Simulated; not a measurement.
# The vacancy V_Zn in ZnS (F-43m) at charge −2, part 2 of 2

One charge state (−2) of a vacancy in ZnS (F-43m), run in a cell of 54 host atoms with 1 Zn taken out.

Plane-wave PAW DFT, r2SCAN; relaxation and single points of a defect supercell at fixed charge in a uniform background.

So far: The structure; Geometry, r2SCAN.

**3. Single point**

Level of this step: plane-wave PAW DFT, r2SCAN; single point of a charged defect supercell on the structure relaxed with r2SCAN; PAW set soft_1.

The relaxed structure is kept and the sampling changed to a 2×2×2 shifted mesh. This run also reports how far each state near the gap is spread.

The sampling is now a 2×2×2 shifted mesh.

The input, qm2.point/input.yaml:

```yaml
crystal:
  checkpoint: "../qm2.relax.run"
  host: checkpoint
total_charge: -2
basis:
  ecutwfc: 500
  xc_grid: 2
hamiltonian:
  xc: r2scan
  pseudopotentials: { kind: paw, paw: { folder: soft_1 } }
kpoints:
  mp_grid: { grid: [2, 2, 2], shift: [0.5, 0.5, 0.5] }
scf:
  occupations: { method: fermi_dirac, width: 0.01 }
  max_iter: 100
output:
  forces: true
  eigenvalues: true
  charged_corrections:
    epsilon: 6.09
    static_epsilon: 9.21
    defect_position: [0.666667, 0.333333, 0.666667]
  eigenstates: { localisation: true }
  populations: true
checkpoint:
  read: "../qm2.relax.run"
  write: "../qm2.point.run"
  compress: false
  write_wavefunctions: false
  write_every: 100000
```

Command:

```bash
$ dft run input.yaml --threads 4 --pin off --max-ram 15073MiB --backend cpu --events-out ev --progress --plain --runs-dir out
```

Numbers of over 12 decimals in the logs are rounded to 6 here.

Log:

```text
[...]
crystal.checkpoint: the structure is that of <dir>, a `relax` run, at its step 5: its result, under r2scan at a charge of -2 e; 53 atoms read, 0 with a starting moment; crystal.structure_sha256 for this input is
[...]
Crystal: 53 atoms, lattice volume = 1057.178 Å³
Basis set: ecut = 500 eV, 26813 PW (Γ), exchange–correlation on 180×180×180 points (8 copies of the dense FFT grid, shifted against one another)
Bands: 291, of which v1, the nominal top of the filled ones, is band 238 counted from 1 (237 counted from 0)
Symmetry: 1 space group operations
[...]
k-points: 4 of 8 (time reversal used)
[...]
Stability of the state it starts from, as read at its close in the unpolarized treatment: not read negative (Ritz values of 1 − χ₀K, real part plus size of imaginary part, from 1.0 to 1.1, by its mixing steps under no symmetry)
[...]
SCF iter   8: F=-110962.066397 eV  HF=-110962.066397 eV  |F-HF|=2.70e-8  |Δ(HF+E_count)|=   3.65e-8  Δρ=1.95e-6  dr2=2.57e-8  dr2_τ=3.99e-10  ethr=1.17e-11  ⟨swp⟩=5.0  Hψ=3958  notcnv=0
SCF 1 converged in 8 iterations: F = -110962.066397 eV  dr2 = 2.57e-8
[...]
SCF converged after 8 iterations
Free energy (F): -110962.066397 eV
[...]
Internal energy: -110962.066397 eV  (E = F + TS)
E sigma→0 (E₀):  -110962.066397 eV
Fermi energy:    7.047288 eV
[...]
--- Forces (eV/Å), atoms counted from 1 ---
  atom   1  Zn     0.02068646     0.03544370     0.01988223
  atom   2  S     -0.01382915    -0.02722089    -0.01356788
  [... 8 atoms left out ...]
  atom  11  Zn     0.02123613     0.02987676     0.01986187
  [... 10 atoms left out ...]
  atom  22  S     -0.00360681    -0.01333368    -0.01039053
  [... 1 atom left out ...]
  atom  24  S     -0.04200221    -0.04933852     0.08527059
  [... 3 atoms left out ...]
  atom  28  S     -0.04416985     0.07543293    -0.04541938
  atom  29  Zn     0.03185510     0.02702652     0.02091614
  [... 5 atoms left out ...]
  atom  35  Zn     0.03692289     0.01736247     0.01016263
  [... 4 atoms left out ...]
  atom  40  S      0.08630693    -0.04852743    -0.03822477
  atom  41  Zn     0.01989918     0.03176413     0.01666582
  [... 3 atoms left out ...]
  atom  45  Zn     0.01656358     0.02160172     0.03049232
  [... 6 atoms left out ...]
  atom  52  Zn     0.02546047     0.03234387     0.02065270
  [... 1 atom left out ...]
  max |Σ_I F_I| component: 6.12e-4 eV/Å
--- Charged-cell corrections in eV (Makov–Payne, q = -2.000 e, ε = 6.090 of the electrons, 9.210 with the ions) ---
[...]
E_corr1          = +1.340772  (monopole, q²α_M/2εL)
  F Makov-Payne    = n/a  (the rows are of the electrons' constant alone; dft place-levels tells what screens the charge)
[...]
--- Band table (eV) ---
[...]
[... further k-points left out ...]
--- Löwdin populations: 53 sites ---
  site symbol       q [e]
     0     Zn     10.6850
     1      S      7.1502
  [... 8 atoms left out ...]
    10     Zn     10.6886
  [... 10 atoms left out ...]
    21      S      7.1060
  [... 1 atom left out ...]
    23      S      7.1163
  [... 3 atoms left out ...]
    27      S      7.1155
    28     Zn     10.6893
  [... 5 atoms left out ...]
    34     Zn     10.6869
  [... 4 atoms left out ...]
    39      S      7.1159
    40     Zn     10.6891
  [... 3 atoms left out ...]
    44     Zn     10.6892
  [... 6 atoms left out ...]
    51     Zn     10.6887
  [... 1 atom left out ...]
  spilling = 0.010833 (of n_electrons = 476.000000)
```

The job ended after 2.8 min (4 threads of Arm Neoverse V2, shared host; peak memory 7 GiB).

Under r2SCAN at a 2×2×2 shifted mesh the largest force component on this structure is 0.09 eV/Å.

From eigenstates.tsv, first k-point; energies on the run's zero. The participation number counts the atoms that a state is spread over, of 53; bands count from 0.

```csv
spin,band,energy (eV),occupation,participation,largest share on,share
both,232,4.843,2.00,27.5,S22,0.09
both,233,5.075,2.00,29.5,S28,0.09
both,234,5.076,2.00,29.5,S24,0.08
both,235,5.271,2.00,5.0,S22,0.42
both,236,5.582,2.00,8.3,S28,0.30
both,237,5.583,2.00,8.2,S24,0.24
both,238,8.505,0.00,50.1,Zn1,0.03
both,239,9.196,0.00,44.9,Zn3,0.03
both,240,9.409,0.00,38.8,Zn21,0.07
both,241,9.539,0.00,48.3,Zn31,0.03
both,242,9.540,0.00,48.4,Zn1,0.03
```

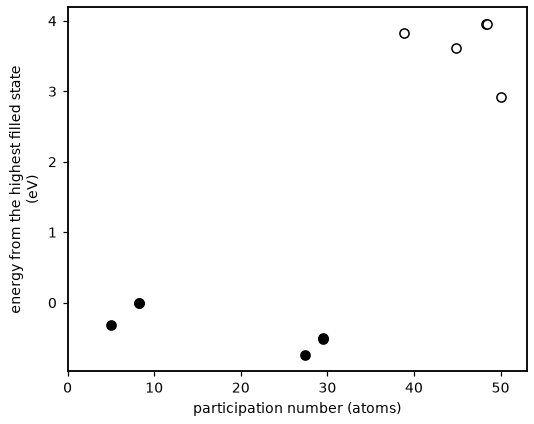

States next to the filling edge at the first k-point: energy against spread. Filled marks are occupied, open marks empty.

Under r2SCAN at the first k-point of a 2×2×2 shifted mesh, the highest filled state is spread over 8 of 53 atoms, and the lowest empty one, 2.92 eV above it, is spread over 50 of 53 atoms.

Valence electrons by atom (Löwdin), nearest atoms first, with the excess over far atoms of the same element, which can also hold differences between inequivalent host sites (the log counts sites from 0):

```csv
atom,distance from the centre (Å),electrons,excess
S22,2.23,7.106,-0.047
S28,2.28,7.115,-0.038
S40,2.28,7.116,-0.037
S24,2.29,7.116,-0.037
Zn45,3.73,10.689,0.005
Zn29,3.73,10.689,0.005
Zn41,3.73,10.689,0.005
Zn52,3.74,10.689,0.004
```

From the caveats of place-levels on the r2SCAN run of this state at a 2×2×2 shifted mesh, each cut to its opening words:

- charge −2: it parts from the run at its places by a charge that spreads by about 2.3 Å along one vector (1.6 Å or more is wide), by its potential at epsilon 6.09, taken [...]
- charge −2: its alignment with the host at atomic sites is doubtful: the mean over the far sites moves by +0.0857 eV from their farther parts to their nearer, more than [...]

**4. Summary of results**

```
charge                                                                 : −2
total moment                                                           : none, the run has no spin polarisation
energy gained in the first finished relaxation of this state as set up : 1.04 eV, from the randomly displaced start
largest displacement from the ideal sites                              : 0.11 Å
atoms nearest to the centre                                            : S 2.23, S 2.28, S 2.28, S 2.29, Zn 3.73, Zn 3.73, Zn 3.73, Zn 3.74, Zn 3.74, Zn 3.74, Zn 3.74, Zn 3.74, Zn 3.74, Zn 3.75 Å
highest filled state at the first k-point                              : spread over 8 of 53 atoms
lowest empty state at the first k-point                                : 2.92 eV above it, spread over 50 of 53 atoms
```

In words: At charge −2 the cell relaxes by 1.04 eV from its start (a figure that depends in part on that start) in its first finished relaxation; after the last one (r2SCAN) atoms stand up to 0.11 Å from the ideal sites; at the first k-point the highest filled state is spread over 8 of 53 atoms and the lowest empty one lies 2.92 eV above it. place-levels (r2SCAN) holds charge −2 at 0 μB, and puts (−1/−2) at 0.68 eV above the valence top, with a gap of 2.70 eV. The energy fell by 1.040 eV from the randomly displaced start; against the sites as typed, Zn45 ends farthest off, by 0.11 Å, once the mean shift is taken out. Against a neutral run at the same places, place-levels reads the difference in charge as wide (2.35 Å where it is widest against the cell, wide from 1.62 Å); the carrier so read can be that of either run. What this leaves open: r2SCAN makes the gap too small and tends to spread out bound carriers.

[Logs are printed without paths, hosts, clocks, repeated set-up lines and the standing remarks that a program may print on its own settings, such as how far it seeks lower states.]

[Hosts, paths, dates, database ids (printed as entryN), source tags and the programs' standing remarks are cut or masked in the printed files.]

[A defect's name tells the site on which it was built; relaxed atoms can leave that site.]

[For some hosts the program warned that the k-mesh of the response run may be too coarse for force constants and the static dielectric constant; such warnings are not shown here.]
